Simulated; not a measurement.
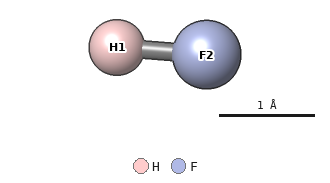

**Figure 1.** The input geometry (ball-and-stick view, seen at a tilt; atoms are numbered from 1 in the order of the input). Bond lengths as drawn: F–H 0.96 Å.

**Geometry relaxation of HF**

System: HF.
Method: RKS PBE0-D4/def2-TZVP.

Figures and captions count atoms from 1; the log counts them from 0 in places.

Input file:
```yaml
crystal:
  periodic: [false, false, false]
  atoms:
    - {symbol: H, position_ang: [-0.928537, -1.642608, 0.717594]}
    - {symbol: F, position_ang: [-1.831461, -1.819205, 0.989817]}
basis:
  gaussian: {orbitals: def2-TZVP}
hamiltonian: {xc: pbe0, dispersion: d4}
relax: {f_tol: 0.005, max_steps: 200}
```

Command:
```bash
dft run in.yaml --threads 4 --pin off --events-out ev --progress --plain --max-ram 9574MiB
```

The program's output:
```
Functional definition: PBE0
  name "PBE0"
  cite "Adamo & Barone, J. Chem. Phys. 110, 6158 (1999) doi:10.1063/1.478522"
  cite "Perdew, Burke & Ernzerhof, Phys. Rev. Lett. 77, 3865 (1996) doi:10.1103/PhysRevLett.77.3865"
  parent pbe
  parameter a = 0.25
  parameter kappa = 0.804
  parameter beta = 0.06672455060314922
  exchange = (1 - a)*pbe_x(kappa = kappa, mu = beta*pi^2/3) + a*exact_x
  correlation = pbe_c(beta = beta)
200 factors; their error is unknown
mean field evaluation 1: about -2730.3688 eV, gradient 3.1e1 eV
mean field evaluation 2: about -2728.9453 eV, gradient 4.7e1 eV
mean field evaluation 4: about -2731.7462 eV, gradient 1.5e-1 eV
mean field evaluation 8: about -2731.7588 eV, gradient 1.3e-3 eV
mean field -2731.75876448 eV, -100.3902829422 hartree, gradient 7.4e-6 eV, S^2 0.000000; 0 other end points of the search recorded, 0 dependent functions left out
the calculation of the forces begins
reference -2731.75877346 eV, -100.3902832720 hartree; 5, 5 occupied and 32, 32 virtual orbitals, 200 factors
relax step   1: F+E_penalty+E_count = -2731.76029067 eV  Δ(F+E_penalty+E_count) = +0.000e0 eV  max|allowed force component| = 1.956e0 eV/Å  Δτ_max = 0.0000 Å  (21 SCF iters, accepted)
these checks for a lower state are left out or cut short: starts, cluster_reference, orbital_swaps, neighbouring_geometries, increment
200 factors; their error is unknown
mean field evaluation 16: about -2731.7993 eV, gradient 1.9e-1 eV
mean field -2731.79933402 eV, -100.3917738453 hartree, gradient 2.5e-5 eV, S^2 0.000000; 0 other end points of the search recorded, 0 dependent functions left out
the calculation of the forces begins
reference -2731.79934259 eV, -100.3917741602 hartree; 5, 5 occupied and 32, 32 virtual orbitals, 200 factors
relax step   2: F+E_penalty+E_count = -2731.80085024 eV  Δ(F+E_penalty+E_count) = -4.056e-2 eV  max|allowed force component| = 4.934e-1 eV/Å  Δτ_max = 0.0152 Å  (24 SCF iters, accepted)
these checks for a lower state are left out or cut short: starts, cluster_reference, orbital_swaps, neighbouring_geometries, increment
200 factors; their error is unknown
mean field -2731.80167232 eV, -100.3918597760 hartree, gradient 2.5e-5 eV, S^2 0.000000; 0 other end points of the search recorded, 0 dependent functions left out
the calculation of the forces begins
reference -2731.80168074 eV, -100.3918600856 hartree; 5, 5 occupied and 32, 32 virtual orbitals, 200 factors
relax step   3: F+E_penalty+E_count = -2731.80318530 eV  Δ(F+E_penalty+E_count) = -2.335e-3 eV  max|allowed force component| = 5.496e-2 eV/Å  Δτ_max = 0.0049 Å  (25 SCF iters, accepted)
these checks for a lower state are left out or cut short: starts, cluster_reference, orbital_swaps, neighbouring_geometries, increment
200 factors; their error is unknown
mean field evaluation 32: about -2731.8017 eV, gradient 1.9e-1 eV
mean field -2731.80168866 eV, -100.3918603767 hartree, gradient 2.5e-5 eV, S^2 0.000000; 0 other end points of the search recorded, 0 dependent functions left out
the calculation of the forces begins
reference -2731.80169711 eV, -100.3918606871 hartree; 5, 5 occupied and 32, 32 virtual orbitals, 200 factors
relax step   4: F+E_penalty+E_count = -2731.80320215 eV  Δ(F+E_penalty+E_count) = -1.686e-5 eV  max|allowed force component| = 3.451e-2 eV/Å  Δτ_max = 0.0008 Å  (25 SCF iters, accepted)
these checks for a lower state are left out or cut short: starts, cluster_reference, orbital_swaps, neighbouring_geometries, increment
200 factors; their error is unknown
mean field -2731.80169997 eV, -100.3918607921 hartree, gradient 2.5e-5 eV, S^2 0.000000; 0 other end points of the search recorded, 0 dependent functions left out
the calculation of the forces begins
reference -2731.80170840 eV, -100.3918611022 hartree; 5, 5 occupied and 32, 32 virtual orbitals, 200 factors
relax step   5: F+E_penalty+E_count = -2731.80321326 eV  Δ(F+E_penalty+E_count) = -1.111e-5 eV  max|allowed force component| = 5.254e-5 eV/Å  Δτ_max = 0.0003 Å  (25 SCF iters, accepted)
200 factors; their error is unknown
mean field evaluation 64: about -2731.8017 eV, gradient 6.9e-6 eV
```

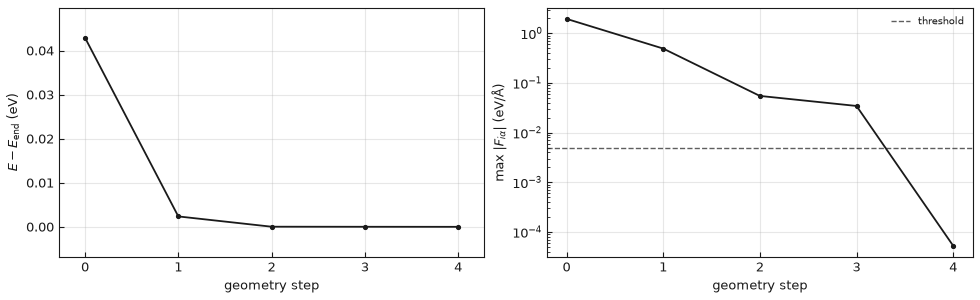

**Figure 2.** Progress of the relaxation, step by step (the first geometry is step 0 here and step 1 in the log).

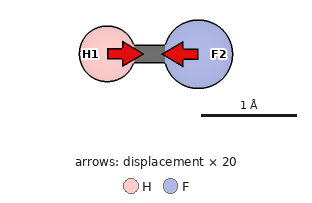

**Figure 3.** The starting structure with the displacements as red arrows, magnified 20 times (ball-and-stick view, seen at a tilt). The two geometries are laid on each other by the best rigid fit. The largest moves after the best rigid fit, 0.020 Å, are those of H1 and F2. By element the largest moves are H 0.020 Å, F 0.020 Å. Distances before and after: H1–F2 0.959 → 0.920 Å. The energy falls by 0.043 eV in 4 geometry steps. Largest force component: 2 eV/Å at the start, under 0.0001 eV/Å at the end. (Atoms are counted from 1 in the order of the input.)

```
mean field -2731.80169997 eV, -100.3918607921 hartree, gradient 2.5e-5 eV, S^2 0.000000; 1 other end points of the search recorded, 0 dependent functions left out
the calculation of the forces begins
reference -2731.80170840 eV, -100.3918611022 hartree; 5, 5 occupied and 32, 32 virtual orbitals, 200 factors
Total energy: -2731.80322170 eV, -100.3919167147 hartree
Atom 0 at    -0.947079    -1.646234     0.723184 Å, force    -0.000053    -0.000010     0.000016 eV/Å
Atom 1 at    -1.812919    -1.815579     0.984227 Å, force     0.000053     0.000010    -0.000016 eV/Å
Dipole moment:     0.377206     0.073775    -0.113724 e Å
```

Trajectory as extended XYZ (Å, eV, eV/Å), 5 frames, from step=1 to step=5:
```
2
Properties=species:S:1:pos:R:3:forces:R:3 step=1 energy=-2731.76029
H    -0.9285   -1.6426    0.7176   -1.9557  -0.3825   0.5896
F    -1.8315   -1.8192    0.9898    1.9557   0.3825  -0.5896
2
Properties=species:S:1:pos:R:3:forces:R:3 step=2 energy=-2731.80085
H    -0.9429   -1.6454    0.7219   -0.4934  -0.0965   0.1487
F    -1.8171   -1.8164    0.9855    0.4934   0.0965  -0.1487
2
Properties=species:S:1:pos:R:3:forces:R:3 step=3 energy=-2731.80319
H    -0.9475   -1.6463    0.7233    0.0550   0.0107  -0.0166
F    -1.8125   -1.8155    0.9841   -0.0550  -0.0107   0.0166
2
Properties=species:S:1:pos:R:3:forces:R:3 step=4 energy=-2731.80320
H    -0.9468   -1.6462    0.7231   -0.0345  -0.0067   0.0104
F    -1.8132   -1.8156    0.9843    0.0345   0.0067  -0.0104
2
Properties=species:S:1:pos:R:3:forces:R:3 step=5 energy=-2731.80321
H    -0.9471   -1.6462    0.7232   -0.0001   0.0000   0.0000
F    -1.8129   -1.8156    0.9842    0.0001   0.0000   0.0000
```

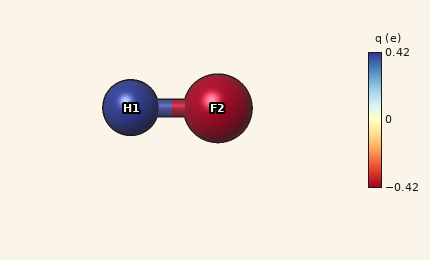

**Figure 4.** Mulliken charges, as the colour of each atom (ball-and-stick view, seen on its broad side; atoms are numbered from 1 in the order of the input; Mulliken charges depend strongly on the basis). By element: H +0.40 and F −0.40 e.

Summary:

```csv
quantity,value
outcome,converged
total energy,−2731.8032 eV
mean-field energy,−2731.8017 eV
dispersion energy,−0.0015 eV
SCF solution under orbital rotations,stable
largest force (length of the vector) at the end,under 0.001 eV/Å
dipole moment,1.93 D
hardware,"4 threads of Arm Neoverse V1, 23 GiB of memory available, shared host"
wall time,0.81 s (CPU time 1.7 s)
peak memory,0.45 GiB
```
